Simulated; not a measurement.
**SiC (Moissanite 3C): convergence and level of theory in optics**

Settings are changed, step by step, from a base run on SiC (Moissanite 3C).

Calculated with an electronic-structure code; DFT, PBE, plane-wave PAW, default files, scalar-relativistic, independent-particle optical response without local fields.

**Measured values to reproduce.**

“Infrared properties of SiC particles” (1999, arxiv:astro-ph/9903031) quotes from earlier work for SiC, 3C (beta, cubic zinc blende) (literature average; scatter up to 0.2): ε∞ (high-frequency dielectric constant) 6.49 [average of published experimental values; polytype label garbled in the row, 3C inferred …].

### Step 1. The structure

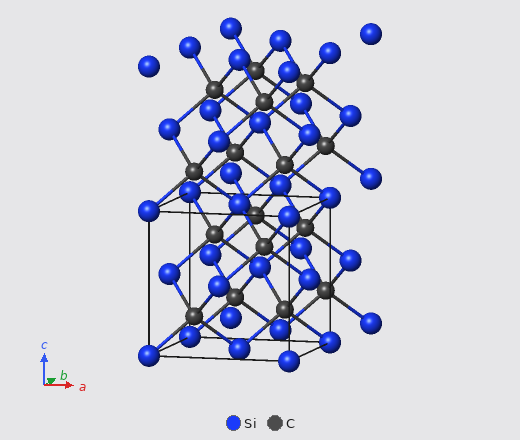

Start, viewed slightly off an axis; silicon blue, carbon dark grey. 1×2×2 cells are drawn. This picture shows the conventional cell, with its axes. Bonds to atoms that aren't drawn are left out. Some periodic images of atoms are drawn too.

### Step 2. Spectrum

The spectrum is a sum over vertical transitions between filled and empty bands at the fixed density, so many empty bands are needed.

The input, input.yaml:

```yaml
crystal:
  lattice:
    - [0.0, 2.179, 2.179]
    - [2.179, 0.0, 2.179]
    - [2.179, 2.179, 0.0]
  atoms:
    - { symbol: Si, position: [0.0, 0.0, 0.0] }
    - { symbol: C, position: [0.75, 0.75, 0.75] }
kpoints:
  mp_grid: { grid: [9, 9, 9] }
scf:
  occupations: { method: fixed }
hamiltonian:
  xc: pbe
  pseudopotentials: { kind: paw }
output:
  optics:
    e_range: [0, 22]
    de: 0.05
    sigma: 0.2
    nscf_kmesh: { grid: [14, 14, 14] }
    bands: { spectra_wanted_up_to: 22 }
```

Launch:

```console
$ dft run input.yaml --threads 4 --pin off --max-ram 8192MiB --backend cpu --events-out ev --progress --plain --runs-dir out
```

Numbers of over 12 decimals in the logs are rounded to 6 here.

The program printed:

```text
[...]
Crystal: 2 atoms, lattice volume = 20.692 Å³
Basis set: ecut = 420 eV, 411 PW (Γ)
Bands: 8, of which v1, the nominal top of the filled ones, is band 4 counted from 1 (3 counted from 0)
[...]
Space group: F-43m (ITA 216), of the structure as read, at distance tolerance 2.7e-5 Å
k-points: 35 of 729 (time reversal used)
[...]
preconditioner: auto → none  [insulator: Δε(μ)=1.481 eV  Ē_g=14.040 eV  n_scr=0 (ndim 8)  ℏωp=23.1 eV  f_vac=0.000  ε∞_Penn≈3.7]
[...]
SCF 1 converged in 7 iterations: F = -887.156686 eV  dr2 = 2.83e-13
[...]
SCF converged after 7 iterations
Free energy (F): -887.156686 eV
[...]
Fermi energy:    9.479876 eV
[...]
(head of the table of spectra)
# eps_inf(xx yy zz) = 7.196904 7.196904 7.196904
# eps_inf_bands = all
# eps_inf_summed_bands(xx yy zz) = 7.174722 7.174722 7.174722
# eps_inf_completed(xx yy zz) = 7.196904 7.196904 7.196904
# k_sum = mesh_cells
# eps2_relative_error = 0.0005
# eps_inf_relative_error = 0.0037
# f_sum_n_eff(xx yy zz) = 6.856070 6.856070 6.856070 of n_electrons = 8.000000
# f_sum_n_eff_momentum_only(xx yy zz) = 7.955448 7.955448 7.955448
# n_bands = 17
# n_bands_set_by = photon_energy
# valid_up_to_ev = 29.257173
# evaluated_top_ev = 50.000000
# all_electron_strengths = true
# band_completion = completed
# lanczos_steps = 8
# wanted_up_to_ev = 22.000000
# change_inside_cells = 0.0012 (estimated)
```

The job ended after 3.3 s (4 threads of AMD EPYC 7B13 (Zen 3), shared host; peak memory 0.48 GiB).

Numbers from this step:

```
electronic dielectric constant ε∞, mean over x, y and z (by symmetry where fewer were run) : 7.197
absorption onset, first axis (α over 10⁴ cm⁻¹, or the direct gap if that lies higher)      : 4.545 eV
main peak of Im epsilon, first axis                                                        : 6.834 eV
least direct gap on the mesh                                                               : 4.545 eV
bands summed                                                                               : 17
spectra valid up to                                                                        : 29.26 eV
program's estimate of the k-sum error in Im epsilon                                        : 0.05 %
electrons in the f-sum                                                                     : 6.856
```

The Im ε, any direction has structure finer than the step of the table below, so its rows give means over 1 eV, whole bins alone (the curve runs from 0 to 22 eV). Peaks (eV: height): 6.8: 26.1, 8.2: 15.9.

The Im ε, any direction by photon energy; means over each step:

```
photon energy (eV)  Im ε, any direction
                 3                    0
                 4               0.0414
                 5                 3.17
                 6                 11.1
                 7                 19.7
                 8                 12.4
                 9                 10.3
                10                 5.94
                11                 3.60
                12                 2.66
                13                 1.91
                14                 1.43
                15                 1.17
                16                0.794
                17                0.533
                18                0.442
                19                0.335
                20                0.242
                21                0.196
```

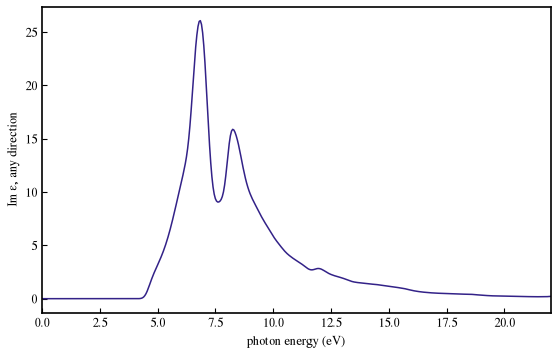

Im ε, any direction against photon energy.

### Step 3. Sum at the mesh points, 14×14×14

How good is the plain sum over mesh points?

Changes to input.yaml since step 2:

```diff
@@ -21,2 +21,3 @@
     nscf_kmesh: { grid: [14, 14, 14] }
+    kdotp_interpolation: "off"
     bands: { spectra_wanted_up_to: 22 }
```

The program printed:

```text
[...]
Crystal: 2 atoms, lattice volume = 20.692 Å³
Basis set: ecut = 420 eV, 411 PW (Γ)
Bands: 8, of which v1, the nominal top of the filled ones, is band 4 counted from 1 (3 counted from 0)
[...]
k-points: 35 of 729 (time reversal used)
[...]
SCF 1 converged in 7 iterations: F = -887.156686 eV  dr2 = 2.83e-13
[...]
SCF converged after 7 iterations
Free energy (F): -887.156686 eV
[...]
Fermi energy:    9.479876 eV
[...]
(head of the table of spectra)
# eps_inf(xx yy zz) = 7.199436 7.199436 7.199436
# eps_inf_bands = all
# eps_inf_summed_bands(xx yy zz) = 7.177254 7.177254 7.177254
# eps_inf_completed(xx yy zz) = 7.199436 7.199436 7.199436
# k_sum = mesh_points (output.optics.kdotp_interpolation: off)
# eps_inf_relative_error = 0.0028
# f_sum_n_eff(xx yy zz) = 6.855705 6.855705 6.855705 of n_electrons = 8.000000
# f_sum_n_eff_momentum_only(xx yy zz) = 7.955723 7.955723 7.955723
# n_bands = 17
# n_bands_set_by = photon_energy
# valid_up_to_ev = 29.894822
# evaluated_top_ev = 50.000000
# all_electron_strengths = true
# band_completion = completed
# lanczos_steps = 8
# wanted_up_to_ev = 22.000000
```

Run time: 2 s. Hardware: 4 threads; peak memory 0.36 GiB; 6.4 s of CPU time.

Read-outs, printed or worked out from the files:

| Quantity | Value |
| --- | --- |
| electronic dielectric constant ε∞, mean over x, y and z (by symmetry where fewer were run) | 7.199 |
| spectra valid up to | 29.89 eV |

The sum runs over mesh points 0.18 Å⁻¹ apart with no interpolation, so peaks are partly noise of the mesh and static values carry its error.

The Im ε has structure finer than the step of the table below, so its rows give means over 1 eV, whole bins alone (the curve runs from 0 to 22 eV). Peaks (eV: height): base run 6.8: 26.1, 8.2: 15.9; sum at the mesh points, 14×14×14 6.8: 28.8, 8.3: 19.4.

The runs together. Im ε against photon energy; means over each step:

```
photon energy (eV)  base run  sum at the mesh points, 14×14×14
                 3         0                                 0
                 4    0.0414                            0.0769
                 5      3.17                              3.10
                 6      11.1                              11.0
                 7      19.7                              19.4
                 8      12.4                              13.6
                 9      10.3                              9.38
                10      5.94                              6.15
                11      3.60                              3.50
                12      2.66                              2.64
                13      1.91                              1.97
                14      1.43                              1.34
                15      1.17                              1.19
                16     0.794                             0.787
                17     0.533                             0.572
                18     0.442                             0.420
                19     0.335                             0.345
                20     0.242                             0.243
                21     0.196                             0.188
```

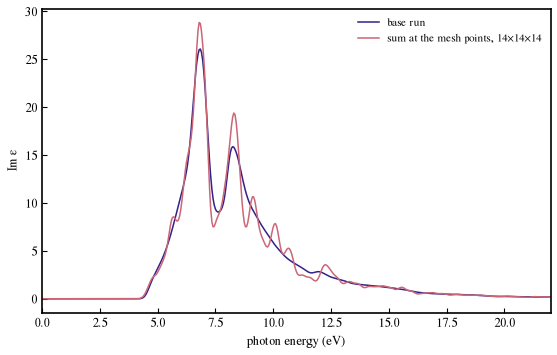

Im ε against photon energy.

ε∞ stays at 7.20 and the least direct gap stays at 4.55 eV, in 62 % of the base run's time.

### Step 4. Norm-conserving files

The geometry of step 2 again, with the potentials and the cutoff changed.

Another family of potentials for the same physics.

This step: DFT, PBE, plane waves, norm-conserving files, scalar-relativistic, independent-particle optical response without local fields.

Changes to input.yaml since step 3:

```diff
@@ -14,3 +14,3 @@
   xc: pbe
-  pseudopotentials: { kind: paw }
+  pseudopotentials: { kind: nc }
 output:
@@ -21,3 +21,2 @@
     nscf_kmesh: { grid: [14, 14, 14] }
-    kdotp_interpolation: "off"
     bands: { spectra_wanted_up_to: 22 }
```

The cutoff isn't typed and follows the default for these files.

The program printed:

```text
[...]
Crystal: 2 atoms, lattice volume = 20.692 Å³
Basis set: ecut = 1115.666836 eV, 1807 PW (Γ)
Bands: 8, of which v1, the nominal top of the filled ones, is band 4 counted from 1 (3 counted from 0)
[...]
k-points: 35 of 729 (time reversal used)
[...]
SCF 1 converged in 7 iterations: F = -279.556278 eV  dr2 = 3.08e-9
[...]
SCF converged after 7 iterations
Free energy (F): -279.556278 eV
[...]
Fermi energy:    9.500728 eV
[...]
(head of the table of spectra)
# eps_inf(xx yy zz) = 7.192203 7.192203 7.192203
# eps_inf_bands = all
# eps_inf_summed_bands(xx yy zz) = 7.172357 7.172357 7.172357
# eps_inf_completed(xx yy zz) = 7.192203 7.192203 7.192203
# k_sum = mesh_cells
# eps2_relative_error = 0.0005
# eps_inf_relative_error = 0.0037
# f_sum_n_eff(xx yy zz) = 6.804741 6.804741 6.804741 of n_electrons = 8.000000
# f_sum_n_eff_momentum_only(xx yy zz) = 7.846570 7.846570 7.846570
# n_bands = 17
# n_bands_set_by = photon_energy
# valid_up_to_ev = 29.275167
# evaluated_top_ev = 50.050000
# band_completion = completed
# lanczos_steps = 14
# wanted_up_to_ev = 22.000000
# change_inside_cells = 0.0012 (estimated)
```

Run time: 5.5 s. Hardware: 4 threads; peak memory 0.51 GiB; 20 s of CPU time.

Numbers from this step:

| Property | Result |
| --- | --- |
| electronic dielectric constant ε∞, mean over x, y and z (by symmetry where fewer were run) | 7.192 |
| absorption onset, first axis (α over 10⁴ cm⁻¹, or the direct gap if that lies higher) | 4.542 eV |
| main peak of Im epsilon, first axis | 6.827 eV |
| least direct gap on the mesh | 4.542 eV |
| spectra valid up to | 29.28 eV |
| electrons in the f-sum | 6.805 |

The Im ε has structure finer than the step of the table below, so its rows give means over 1 eV, whole bins alone (the curve runs from 0 to 22 eV). Peaks (eV: height): base run 6.8: 26.1, 8.2: 15.9; norm-conserving files 6.8: 26.1, 8.2: 15.8.

The runs together. Im ε against photon energy; means over each step:

```
photon energy (eV)  base run  norm-conserving files
                 3         0                      0
                 4    0.0414                 0.0432
                 5      3.17                   3.20
                 6      11.1                   11.2
                 7      19.7                   19.6
                 8      12.4                   12.5
                 9      10.3                   10.2
                10      5.94                   5.90
                11      3.60                   3.56
                12      2.66                   2.64
                13      1.91                   1.90
                14      1.43                   1.42
                15      1.17                   1.16
                16     0.794                  0.790
                17     0.533                  0.531
                18     0.442                  0.441
                19     0.335                  0.335
                20     0.242                  0.242
                21     0.196                  0.196
```

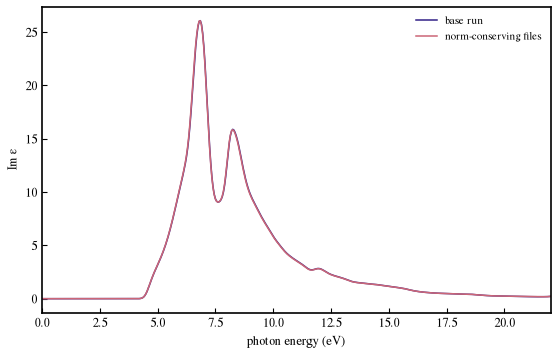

Im ε against photon energy.

ε∞ hardly moves (7.197 to 7.192), the least direct gap hardly moves (4.545 to 4.542 eV), the onset hardly moves (4.545 to 4.542 eV) and the main peak stays at 6.83 eV, at 1.6 times the base run's time.

### Step 5. Cost and result

Times are for 4 threads of AMD EPYC 7B13 (Zen 3), shared host. The runs compared:

```
no.                                                 run  electronic dielectric constant ε∞, mean over x, y and z (by symmetry where fewer were run)  least direct gap on the mesh (eV)   time  memory (GiB)
  1                                            spectrum                                                                                       7.197                              4.545  3.3 s          0.48
  2  sum at the mesh points, 14×14×14 (k not converged)                                                                                       7.199                              4.545    2 s          0.36
  3                               norm-conserving files                                                                                       7.192                              4.542  5.5 s          0.51
```

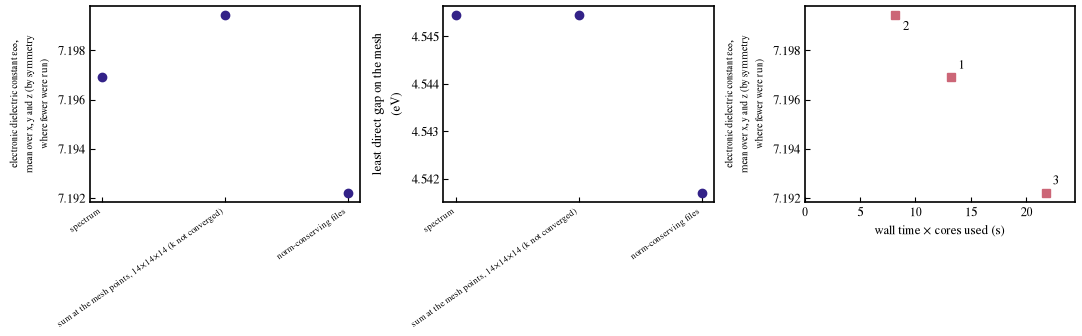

The series as plots; the last panel sets the first result against cost, with the runs numbered as in the table.

### Step 6. Outcome

```yaml
electronic_dielectric_constant_eps_infinity_mean_over_x_y_and_z_by_symmetry_where_fewer_were_run_independent_particles: 7.20
absorption_onset_first_axis_alpha_over_1e4_cm_minus1_or_the_direct_gap_if_that_lies_higher: 4.55 eV
main_peak_of_im_epsilon_first_axis: 6.83 eV
```

ε∞ changes by under 1 % in “norm-conserving files” and “sum at the mesh points, 14×14×14”. Lines 0.2 eV wide carry a tail of absorption under the direct gap, past the threshold already at 4.40 eV. Excitons and phonon-assisted transitions are missing, and so are local fields; PBE gaps are as a rule too small, which pulls the onset down and ε∞ up. In the base run ε includes the program's bounded estimate of what the bands above those summed add.

Computed beside measured:

```
               quantity  measured  PBE, no local fields
ε∞ (mean of the tensor)      6.49        7.20 (+10.9 %)
```

Measured values from arxiv:astro-ph/9903031 (1999).

Verdict: The ε∞ is off by +10.9 %: fair agreement. The grades are ours: good and fair within 7 and 18 % for the ε∞. No cell relaxation is part of this session.

[Logs are printed without paths, hosts, clocks, repeated set-up lines and the standing remarks that a program may print on its own settings, such as how far it seeks lower states.]

[Hosts, paths, dates, database ids (printed as entryN), source tags and the programs' standing remarks are cut or masked in the printed files.]
